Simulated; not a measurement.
## H_O (+2) in a 72-atom cell of SnO2 (P4_2/mnm)

One charge state (+2) of a hydrogen on a lattice site in SnO2 (P4_2/mnm), run in a cell of 72 host atoms with 1 O taken out and 1 H put in.

Calculated with an electronic-structure code; plane-wave PAW DFT, r2SCAN; relaxation and single points of a defect supercell at fixed charge in a uniform background.

### Step 1. Set-up

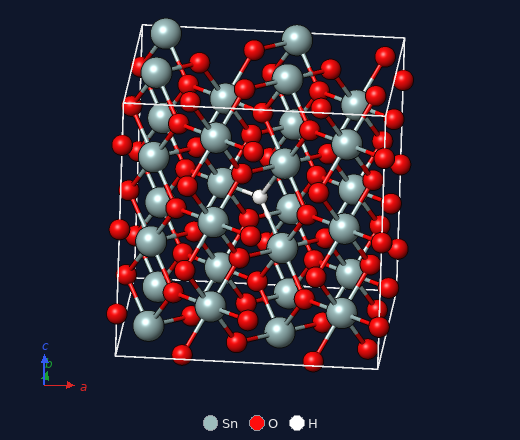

Start, viewed slightly off an axis; tin teal, oxygen red, hydrogen white. Bonds to atoms that aren't drawn are left out. Some periodic images of atoms are drawn too.

The cell holds 72 atoms: 24 Sn, 47 O and 1 H. Cell: a = 9.516 Å, b = 9.516 Å, c = 9.602 Å, α = 90.0°, β = 90.0°, γ = 90.0°. It derives from SnO2 (space group P4_2/mnm). Nearest the centre at fractional (0.403, 0.597, 0.500): H28 at 0.00 Å, Sn25 at 2.06 Å, Sn62 at 2.07 Å, Sn68 at 2.07 Å, O45 at 2.61 Å, O65 at 2.92 Å, O71 at 2.92 Å, O30 at 2.92 Å. The cell carries charge +2.

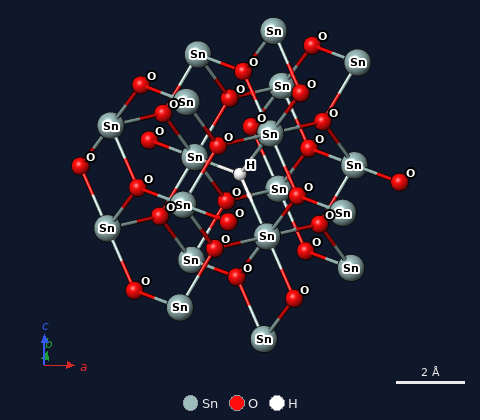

The atoms within 5 Å of the centre.

Known beforehand: the electronic dielectric constant, (4.60, 4.60, 4.91), and the static one, (13.48, 13.48, 10.42), from a response run on this crystal (DFPT, PBEsol) at that run's own cell.

The cell's shortest repeat is 9.5 Å.

The run is spin-polarised, with the moment locked to 1 μB.

### Step 2. Relaxation, r2SCAN

Each atom starts 0.05 Å or so off its site in a random direction: a symmetric start keeps its symmetry, and would miss off-centre moves and Jahn–Teller distortions. Forces are taken at one point at (¼, ¼, ¼). The cell holds 2 electrons fewer than the neutral one, with a uniform background that keeps it neutral on the whole. The electron count is odd, so at least one spin is unpaired; this run locks the moment at 1 μB.

File qp2_M1.relax/input.yaml:

```yaml
crystal:
  lattice:
    - [9.51550307, 0.0, 0.0]
    - [0.0, 9.51550307, 0.0]
    - [0.0, 0.0, 9.60204439]
  atoms:
    - { symbol: Sn, position: [0.25, 0.25, 0.16666667] }
    - { symbol: Sn, position: [0.0, 0.0, 0.0] }
    - { symbol: O, position: [0.09702862, 0.40297138, 0.16666667] }
    - { symbol: O, position: [0.40297138, 0.09702862, 0.16666667] }
    - { symbol: O, position: [0.15297138, 0.15297138, 0.0] }
    - { symbol: O, position: [0.34702862, 0.34702862, 0.0] }
    - { symbol: Sn, position: [0.25, 0.25, 0.5] }
    - { symbol: Sn, position: [0.0, 0.0, 0.33333333] }
    - { symbol: O, position: [0.09702862, 0.40297138, 0.5] }
    - { symbol: O, position: [0.40297138, 0.09702862, 0.5] }
    - { symbol: O, position: [0.15297138, 0.15297138, 0.33333333] }
    - { symbol: O, position: [0.34702862, 0.34702862, 0.33333333] }
    - { symbol: Sn, position: [0.25, 0.25, 0.83333333] }
    - { symbol: Sn, position: [0.0, 0.0, 0.66666667] }
    - { symbol: O, position: [0.09702862, 0.40297138, 0.83333333] }
    - { symbol: O, position: [0.40297138, 0.09702862, 0.83333333] }
    - { symbol: O, position: [0.15297138, 0.15297138, 0.66666667] }
    - { symbol: O, position: [0.34702862, 0.34702862, 0.66666667] }
    - { symbol: Sn, position: [0.25, 0.75, 0.16666667] }
    - { symbol: Sn, position: [0.0, 0.5, 0.0] }
    - { symbol: O, position: [0.09702862, 0.90297138, 0.16666667] }
    - { symbol: O, position: [0.40297138, 0.59702862, 0.16666667] }
    - { symbol: O, position: [0.15297138, 0.65297138, 0.0] }
    - { symbol: O, position: [0.34702862, 0.84702862, 0.0] }
    - { symbol: Sn, position: [0.25, 0.75, 0.5] }
    - { symbol: Sn, position: [0.0, 0.5, 0.33333333] }
    - { symbol: O, position: [0.09702862, 0.90297138, 0.5] }
    - { symbol: H, position: [0.40297138, 0.59702862, 0.5] }
    - { symbol: O, position: [0.15297138, 0.65297138, 0.33333333] }
    - { symbol: O, position: [0.34702862, 0.84702862, 0.33333333] }
    - { symbol: Sn, position: [0.25, 0.75, 0.83333333] }
    - { symbol: Sn, position: [0.0, 0.5, 0.66666667] }
    - { symbol: O, position: [0.09702862, 0.90297138, 0.83333333] }
    - { symbol: O, position: [0.40297138, 0.59702862, 0.83333333] }
    - { symbol: O, position: [0.15297138, 0.65297138, 0.66666667] }
    - { symbol: O, position: [0.34702862, 0.84702862, 0.66666667] }
    - { symbol: Sn, position: [0.75, 0.25, 0.16666667] }
    - { symbol: Sn, position: [0.5, 0.0, 0.0] }
    - { symbol: O, position: [0.59702862, 0.40297138, 0.16666667] }
    - { symbol: O, position: [0.90297138, 0.09702862, 0.16666667] }
    - { symbol: O, position: [0.65297138, 0.15297138, 0.0] }
    - { symbol: O, position: [0.84702862, 0.34702862, 0.0] }
    - { symbol: Sn, position: [0.75, 0.25, 0.5] }
    - { symbol: Sn, position: [0.5, 0.0, 0.33333333] }
    - { symbol: O, position: [0.59702862, 0.40297138, 0.5] }
    - { symbol: O, position: [0.90297138, 0.09702862, 0.5] }
    - { symbol: O, position: [0.65297138, 0.15297138, 0.33333333] }
    - { symbol: O, position: [0.84702862, 0.34702862, 0.33333333] }
    - { symbol: Sn, position: [0.75, 0.25, 0.83333333] }
    - { symbol: Sn, position: [0.5, 0.0, 0.66666667] }
    - { symbol: O, position: [0.59702862, 0.40297138, 0.83333333] }
    - { symbol: O, position: [0.90297138, 0.09702862, 0.83333333] }
    - { symbol: O, position: [0.65297138, 0.15297138, 0.66666667] }
    - { symbol: O, position: [0.84702862, 0.34702862, 0.66666667] }
    - { symbol: Sn, position: [0.75, 0.75, 0.16666667] }
    - { symbol: Sn, position: [0.5, 0.5, 0.0] }
    - { symbol: O, position: [0.59702862, 0.90297138, 0.16666667] }
    - { symbol: O, position: [0.90297138, 0.59702862, 0.16666667] }
    - { symbol: O, position: [0.65297138, 0.65297138, 0.0] }
    - { symbol: O, position: [0.84702862, 0.84702862, 0.0] }
    - { symbol: Sn, position: [0.75, 0.75, 0.5] }
    - { symbol: Sn, position: [0.5, 0.5, 0.33333333] }
    - { symbol: O, position: [0.59702862, 0.90297138, 0.5] }
    - { symbol: O, position: [0.90297138, 0.59702862, 0.5] }
    - { symbol: O, position: [0.65297138, 0.65297138, 0.33333333] }
    - { symbol: O, position: [0.84702862, 0.84702862, 0.33333333] }
    - { symbol: Sn, position: [0.75, 0.75, 0.83333333] }
    - { symbol: Sn, position: [0.5, 0.5, 0.66666667] }
    - { symbol: O, position: [0.59702862, 0.90297138, 0.83333333] }
    - { symbol: O, position: [0.90297138, 0.59702862, 0.83333333] }
    - { symbol: O, position: [0.65297138, 0.65297138, 0.66666667] }
    - { symbol: O, position: [0.84702862, 0.84702862, 0.66666667] }
  host:
    repeats: [2, 2, 3]
    atoms:
      - { symbol: Sn, position: [0.5, 0.5, 0.5] }
      - { symbol: Sn, position: [0.0, 0.0, 0.0] }
      - { symbol: O, position: [0.19405723, 0.80594277, 0.5] }
      - { symbol: O, position: [0.80594277, 0.19405723, 0.5] }
      - { symbol: O, position: [0.30594277, 0.30594277, 0.0] }
      - { symbol: O, position: [0.69405723, 0.69405723, 0.0] }
total_charge: 2
basis:
  ecutwfc: 500
  xc_grid: 2
hamiltonian:
  xc: r2scan
  pseudopotentials: { kind: paw, paw: { folder: soft_1 } }
kpoints:
  mp_grid: { grid: [1, 1, 1], shift: [0.25, 0.25, 0.25] }
magnetization:
  spin_polarized: true
  initial_magnetization: 1
  spin_locking: { lock_magnetization: hard }
scf:
  occupations: { method: fixed }
  max_iter: 100
output:
  forces: true
  charged_corrections:
    epsilon: [4.6, 4.6, 4.91]
    static_epsilon: [13.48, 13.48, 10.42]
    defect_position: [0.402971, 0.597029, 0.5]
relax:
  f_tol: 0.02
  max_steps: 80
  random_displacement: { amplitude: 0.05, seed: 3234 }
checkpoint:
  write: "../qp2_M1.relax.run"
  compress: false
  write_wavefunctions: true
  write_every: 100000
```

Launch:

```
> dft run input.yaml --threads 4 --pin off --max-ram 15073MiB --backend cpu --events-out ev --progress --plain --runs-dir out
```

Numbers of over 12 decimals in the logs are rounded to 6 here.

What it wrote:

```text
[... repeated set-up lines and file paths are left out, and long positions are rounded to six places ...]
Warning: This run holds its total moment fixed (magnetization.spin_locking.lock_magnetization: hard) and mixes its density by anderson or broyden (scf.mixing.algorithm, typed or taken by auto). [...]
Engine: dft, aarch64-unknown-linux-gnu
Pseudopotentials: kind: paw
Pseudopotential: Sn, paw, valence charge 14, recommended cutoff 500 eV (meta_gga), soft_1/Sn.paw
Pseudopotential: O, paw, valence charge 6, recommended cutoff 500 eV (meta_gga), soft_1/O.paw
Pseudopotential: H, paw, valence charge 1, recommended cutoff 500 eV (meta_gga), soft_1/H.paw
Functional definition: r2SCAN
  parameter k0 = 0.174
  parameter k1 = 0.065
  parameter a1 = 4.9479
  exchange = r2scan_x(k0 = k0, k1 = k1, a1 = a1)
  correlation = r2scan_c
Crystal: 72 atoms, lattice volume = 869.415 Å³
Basis set: ecut = 500 eV, 22119 PW (Γ), exchange–correlation on 144×144×144 points (8 copies of the dense FFT grid, shifted against one another)
Bands: 381, of which v1, the nominal top of the filled ones, is band 309 counted from 1 (308 counted from 0)
Symmetry: 1 space group operations
k-points: 1
Non-local potential: Sn, projectors of the file, l = 0: 2, l = 1: 2, l = 2: 2, l = 3: 1
Non-local potential: O, projectors of the file, l = 0: 2, l = 1: 2, l = 2: 1
Non-local potential: H, projectors of the file, l = 0: 2, l = 1: 1
PAW form: soft (Blöchl's): semilocal exchange-correlation on the pseudo side does not see the compensation charge
PAW frozen core: Sn, regenerated for the run's functional (the file was generated under x = pbe(κ = 0.804, μ = 0.219515), c = pbe(β = 0.066725))
PAW frozen core: O, regenerated for the run's functional (the file was generated under x = pbe(κ = 0.804, μ = 0.219515), c = pbe(β = 0.066725))
PAW one-centre angular grid: Sn, 590 points (default); XC on 160 Gauss nodes
PAW one-centre angular grid: O, 302 points (default); XC on 160 Gauss nodes
PAW one-centre angular grid: H, 302 points (default); XC on 160 Gauss nodes
Initial density: superposition of atomic densities (chi_scale 0.1, normalization cell, long waves kept (reshape's long-wave potential 0.29 eV rms))
Starting moments: Σ|m| = 1 μB on 72 of 72 sites
Initial wavefunctions: pseudopotential atomic-orbital guess
Functional: x = r2scan, c = r2scan; τ floored in thin density (d = 2e-4 eV/Å³)
SCF iter   1: F=—  HF=-171699.741097 eV  |F-HF|=—  |Δ(HF+E_count)|=         —  Δρ=4.34e-2 (↑4.34e-2 ↓4.31e-2)  dr2=5.15e1  dr2_τ=1.47e0  dr2_m=1.13e-1  M=1.000 μB ∫|m|=1.063 μB  β_m=1.20  ethr=3.10e-3  ⟨swp⟩=4.0  Hψ=2414  notcnv=0  defer=138
preconditioner: auto → Resta (q_TF=auto, 2.577 Å⁻¹)  ε∞=3.2  [insulator: Δε(μ)=0.202 eV  Ē_g=21.040 eV  n_scr=250 (ndim 8)  ℏωp=31.3 eV  f_vac=0.000  ε∞_Penn≈3.2]
spin=Collinear: Resta preconditioning applied to the charge; magnetization (m = ρ↑ − ρ↓) channel mixes plain (no charge-response kernel on spin).
SCF iter   2: F=—  HF=-171694.343289 eV  |F-HF|=—  |Δ(HF+E_count)|=    5.40e0  Δρ=2.79e-2 (↑2.79e-2 ↓2.78e-2)  dr2=1.95e1  dr2_τ=1.32e-1  dr2_m=1.83e-2  M=1.000 μB ∫|m|=1.176 μB  β_m=1.20  ethr=3.10e-3  ⟨swp⟩=3.0  Hψ=1447  notcnv=0  defer=138  κ⁻¹=1.0e0(r=1)
SCF iter   3: F=—  HF=-171694.135810 eV  |F-HF|=—  |Δ(HF+E_count)|=   2.07e-1  Δρ=1.40e-2 (↑1.39e-2 ↓1.40e-2)  dr2=3.78e0  dr2_τ=4.56e-2  dr2_m=1.94e-3  M=1.000 μB ∫|m|=1.203 μB  β_m=1.20  ethr=3.10e-3  ⟨swp⟩=3.0  Hψ=1251  notcnv=0  defer=138  κ⁻¹=9.3e-2(r=2)
SCF iter   4: F=—  HF=-171694.323179 eV  |F-HF|=—  |Δ(HF+E_count)|=   1.87e-1  Δρ=7.75e-3 (↑6.52e-3 ↓7.75e-3)  dr2=8.59e-1  dr2_τ=2.26e-2  dr2_m=4.09e-2  M=1.000 μB ∫|m|=1.211 μB  β_m=1.20  ethr=6.12e-4  ⟨swp⟩=3.0  Hψ=1248  notcnv=0  defer=141  κ⁻¹=3.4e-2(r=3)
SCF iter   5: F=—  HF=-171694.352884 eV  |F-HF|=—  |Δ(HF+E_count)|=   2.97e-2  Δρ=4.12e-3 (↑4.12e-3 ↓4.05e-3)  dr2=2.62e-1  dr2_τ=7.26e-3  dr2_m=2.31e-3  M=1.000 μB ∫|m|=1.191 μB  β_m=1.20  ethr=1.39e-4  ⟨swp⟩=2.0  Hψ=910  notcnv=0  defer=141  κ⁻¹=1.3e-2(r=4)
SCF iter   6: F=—  HF=-171694.418003 eV  |F-HF|=—  |Δ(HF+E_count)|=   6.51e-2  Δρ=2.44e-3 (↑1.25e-3 ↓2.44e-3)  dr2=8.88e-2  dr2_τ=2.04e-3  dr2_m=8.15e-3  M=1.000 μB ∫|m|=1.194 μB  β_m=1.20  ethr=4.24e-5  ⟨swp⟩=2.0  Hψ=838  notcnv=0  defer=141  κ⁻¹=1.3e-3(r=5)
SCF iter   7: F=—  HF=-171694.424570 eV  |F-HF|=—  |Δ(HF+E_count)|=   6.57e-3  Δρ=7.88e-4 (↑7.88e-4 ↓7.88e-4)  dr2=1.17e-2  dr2_τ=2.61e-4  dr2_m=7.81e-5  M=1.000 μB ∫|m|=1.195 μB  β_m=1.20  ethr=1.44e-5  ⟨swp⟩=2.0  Hψ=887  notcnv=0  defer=141  κ⁻¹=2.0e-4(r=6)
SCF iter   8: F=—  HF=-171694.430942 eV  |F-HF|=—  |Δ(HF+E_count)|=   6.37e-3  Δρ=4.26e-4 (↑3.08e-4 ↓4.26e-4)  dr2=2.51e-3  dr2_τ=7.03e-5  dr2_m=2.03e-4  M=1.000 μB ∫|m|=1.196 μB  β_m=1.20  ethr=1.89e-6  ⟨swp⟩=2.0  Hψ=1191  notcnv=0  defer=141  κ⁻¹=6.9e-5(r=7)
SCF iter   9: F=—  HF=-171694.432746 eV  |F-HF|=—  |Δ(HF+E_count)|=   1.80e-3  Δρ=1.51e-4 (↑1.43e-4 ↓1.51e-4)  dr2=4.19e-4  dr2_τ=9.23e-6  dr2_m=4.21e-6  M=1.000 μB ∫|m|=1.192 μB  β_m=1.20  ethr=4.08e-7  ⟨swp⟩=2.0  Hψ=884  notcnv=0  defer=135  κ⁻¹=1.4e-5(r=8)
[...]
relax step   6: F+E_penalty+E_count = -171696.33723495 eV  Δ(F+E_penalty+E_count) = -7.956e-4 eV  max|allowed force component| = 4.278e-3 eV/Å  Δτ_max = 0.0058 Å  (7 SCF iters, accepted)
NSCF: frozen V_eff on 1 k-points
the band table was solved once a step of the walk had ended and its energy, with any forces and stress, was formed, with the checks that follow a solve (3321 applications of the Hamiltonian). They found nothing against the state; [...]
iter 1 solved again at ethr=8.49e-12 eV; its pass at ethr=3.10e-3 eV (dr2=5.24e-8 eV) is discarded
SCF iter   1: F=—  HF=-171696.337235 eV  |F-HF|=—  |Δ(HF+E_count)|=         —  Δρ=1.55e-6 (↑1.50e-6 ↓1.55e-6)  dr2=5.23e-8  dr2_τ=1.00e-9  dr2_m=3.05e-10  M=1.000 μB ∫|m|=1.195 μB  β_m=1.20  ethr=8.49e-12  ⟨swp⟩=1.0  Hψ=2120  notcnv=0
SCF iter   2: F=-171696.337235 eV  HF=-171696.337235 eV  |F-HF|=5.40e-8  |Δ(HF+E_count)|=   4.96e-8  Δρ=1.14e-6 (↑1.14e-6 ↓1.14e-6)  dr2=3.06e-8  dr2_τ=4.89e-10  dr2_m=1.37e-11  M=1.000 μB ∫|m|=1.195 μB  ethr=8.47e-12  ⟨swp⟩=3.0  Hψ=1691  notcnv=0
SCF 7 converged in 2 iterations: F = -171696.337235 eV  dr2 = 3.06e-8
NSCF: frozen V_eff on 1 k-points
the band table was solved once a step of the walk had ended and its energy, with any forces and stress, was formed, with the checks that follow a solve (2438 applications of the Hamiltonian). They found nothing against the state; [...]
SCF converged after 2 iterations
Stability not checked: this state was not tested for a lower state beside it, because the mixer in use, unlike msr1, does not test its closes by its own steps (another_mixer; see scf.mixing.algorithm and scf.lower_state_search)
Magnetization: 1.0000 μB (309.0000 up, 308.0000 down)
Absolute magnetization: 1.1956 μB (∫|ρ↑−ρ↓|, with the PAW one-centre terms)
Spin contamination: 0.0007 ħ² per cell (⟨S²⟩ above its minimum at these occupations)
Per-site moments (μB) at R_I (Å): [(-0.000791175, 0.848187), (-0.0007784, 0.848930), (0.028886, 0.848187), [... 69 left out ...]
Free energy (F): -171696.337235 eV
Harris-Foulkes:  -171696.337235 eV  (|F-HF|=5.40e-8)
Internal energy: -171696.337235 eV  (E = F + TS)
E sigma→0 (E₀):  -171696.337235 eV
Fermi energy:    8.583232 (↑ 8.583232, ↓ 8.377759) eV
--- Per-component energies (eV) ---
  E_band       = -1998.752724
  E_kinetic    = 12062.343734
  E_local      = -38367.815427  (includes V_loc(G=0)·N_el)
  E_nonlocal   = 5917.287991
  E_hartree    = 17526.072242
  E_xc         = -6069.697168
  E_vxc        = -6788.274156  (∫ρ·V_xc dr)
  E_paw        = -113353.226800  (= ΣΔE_a)
  E_vpaw       = -10300.153174  (= ΣTr[D̂ρ^β])
  E_aug_tail   = 0.014475  (compensation charges beyond the density's cutoff)
  E_vtau       = 425.697903  (kinetic-family band-sum trace: ∫τ·v_τ [+ j·A + Jᵃ·Aᵃ] dr)
  E_ewald      = -49427.462758
  E_core_change = 16.146476  (= ΣΔE_core)
  E_smearing   = -0.000000  (= −TS)
  E_closure    = 0.000000  (closes the sum)
  E_deformation_potential = 35.160850  (in the stress; not in F)
  Σ components = -171696.337235   (vs F -171696.337235, Δ=0.00e0)
--- Forces (eV/Å), atoms counted from 1 ---
  atom   1  Sn    -0.00058630     0.00022417    -0.00070727
  atom   2  Sn    -0.00077127     0.00044374     0.00042214
  [... 22 atoms left out ...]
  atom  25  Sn    -0.00042311     0.00035528    -0.00026767
  [... 2 atoms left out ...]
  atom  28  H     -0.00385900     0.00366525    -0.00054223
  atom  29  O     -0.00080952    -0.00054282     0.00017059
  [... 5 atoms left out ...]
  atom  35  O     -0.00000243     0.00013317     0.00022525
  atom  36  O      0.00001759    -0.00070728     0.00022101
  [... 8 atoms left out ...]
  atom  45  O     -0.00061280     0.00047335    -0.00027401
  [... 16 atoms left out ...]
  atom  62  Sn    -0.00133519     0.00074173    -0.00169534
  [... 2 atoms left out ...]
  atom  65  O     -0.00182910    -0.00134150    -0.00022042
  [... 2 atoms left out ...]
  atom  68  Sn    -0.00071447     0.00230548     0.00304545
  [... 2 atoms left out ...]
  atom  71  O     -0.00176747    -0.00111006    -0.00022460
  [... 1 atom left out ...]
  max |Σ_I F_I| component: 5.27e-4 eV/Å
--- Charged-cell corrections in eV (Makov–Payne, q = +2.000 e, ε = [13.480, 13.480, 10.420]) ---
  F (periodic)     = -171696.337235  (uncorrected; the corrections below are reported, never added to it)
  E_corr1          = +0.687518  (monopole, q²α_M/2ε̄L, of the cell on which ε is isotropic)
  F Makov-Payne    = -171695.649717  (F + E_corr1; no measured alignment; for a localised charge, not one spread in a band: unchecked)
  no potential alignment in this run, which stands beside a crystal: run the host's input off dft write-host-input, and read the two finished runs by dft place-levels (neither reads a slab, a wire or a sheet, whose cell leaves a vacuum)
--- Band table (eV) ---
  k-point 0 ↑: bands = ["-12.8701", "-12.7863", "-12.7445", "-12.7103", [... 373 left out ...] "20.6641", "20.8105", "20.8352", "20.9044"]
  k-point 0 ↓: bands = ["-12.8640", "-12.7793", "-12.7401", "-12.7044", [... 373 left out ...] "20.6750", "20.8248", "20.8450", "20.9155"]
--- Relaxed structure (6 steps of the walk, 6 accepted, 0 SCFs on fresh bases) ---
  F+E_penalty+E_count = -171696.33723495 eV   max|allowed force component| = 4.278e-3 eV/Å
  atoms:
    - { symbol: Sn, position: [0.249665, 0.250471, 0.166050] }
    - { symbol: Sn, position: [0.001981, -0.002171, -0.000545] }
    [... 22 atoms left out ...]
    - { symbol: Sn, position: [0.243208, 0.756612, 0.499459] }
    [... 2 atoms left out ...]
    - { symbol: H, position: [0.404435, 0.595386, 0.499500] }
    - { symbol: O, position: [0.157099, 0.649744, 0.335377] }
    [... 5 atoms left out ...]
    - { symbol: O, position: [0.157448, 0.649543, 0.663469] }
    - { symbol: O, position: [0.350053, 0.842737, 0.663547] }
    [... 8 atoms left out ...]
    - { symbol: O, position: [0.594234, 0.405587, 0.499449] }
    [... 16 atoms left out ...]
    - { symbol: Sn, position: [0.504073, 0.495827, 0.328512] }
    [... 2 atoms left out ...]
    - { symbol: O, position: [0.649036, 0.653858, 0.334710] }
    [... 2 atoms left out ...]
    - { symbol: Sn, position: [0.503972, 0.495747, 0.670372] }
    [... 2 atoms left out ...]
    - { symbol: O, position: [0.649324, 0.653626, 0.664256] }
    [... 1 atom left out ...]
```

The job ended after 5.8 min (4 threads of Arm Neoverse V2, shared host; peak memory 4.8 GiB; 23 min of CPU time).

The steps of the relaxation:

```csv
step,energy less that of the first step (eV),largest force component (eV/Å)
1,0.0000,2.2308
2,-1.5633,0.8885
3,-1.8833,0.2630
4,-1.9020,0.0826
5,-1.9036,0.0475
6,-1.9044,0.0043
```

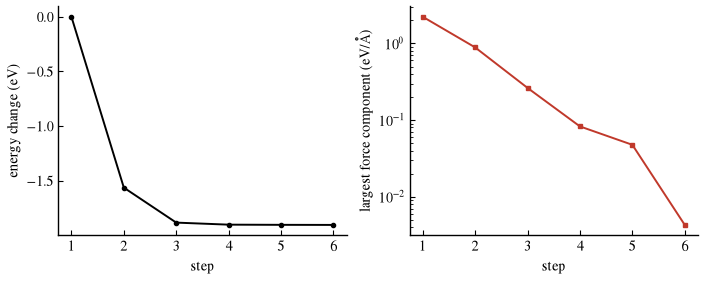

Energy and largest force along the relaxation.

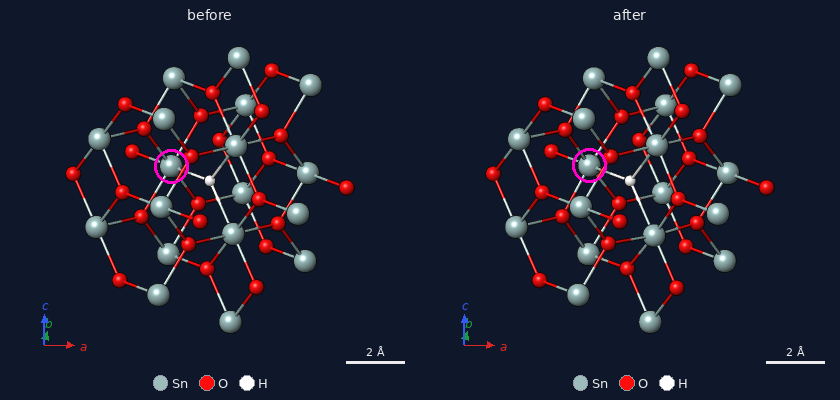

Before and after: the atoms that start within 5 Å of the centre. Sn25, which moves most, is ringed if it is among them.

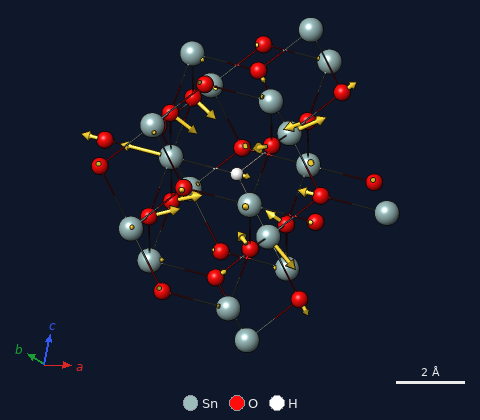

Displacements in the relaxation from the typed sites near the centre, exaggerated, the mean shift taken out; the longest in the cell stands for 0.09 Å.

The atoms that moved most (Å, from the sites as typed, ahead of the random displacement, the mean shift of all atoms taken out):

```csv
atom,dx,dy,dz,length
Sn25,-0.065,0.065,0.000,0.092
Sn62,0.039,-0.038,-0.041,0.068
Sn68,0.038,-0.039,0.041,0.068
O30,0.031,-0.043,0.025,0.058
O35,0.043,-0.031,-0.025,0.058
O29,0.039,-0.029,0.025,0.055
O36,0.029,-0.039,-0.025,0.054
O65,-0.037,0.010,0.018,0.043
```

The largest force component ends at 0.0043 eV/Å, within the tolerance of 0.02 eV/Å. The energy fell by 1.90 eV, counted from the randomly displaced start.

Neighbours of H28 at the end:

```csv
atom,distance (Å)
Sn68,2.118
Sn62,2.119
Sn25,2.170
O45,2.554
O18,2.869
O65,2.869
O71,2.871
O12,2.871
O35,2.875
O30,2.876
O36,2.879
O29,2.879
```

(Continued in part 2 of 2.)

[Logs are printed without paths, hosts, clocks, repeated set-up lines and the standing remarks that a program may print on its own settings, such as how far it seeks lower states.]

[Hosts, paths, dates, database ids (printed as entryN), source tags and the programs' standing remarks are cut or masked in the printed files.]

[A defect's name tells the site on which it was built; relaxed atoms can leave that site.]

[For some hosts the program warned that the k-mesh of the response run may be too coarse for force constants and the static dielectric constant; such warnings are not shown here.]
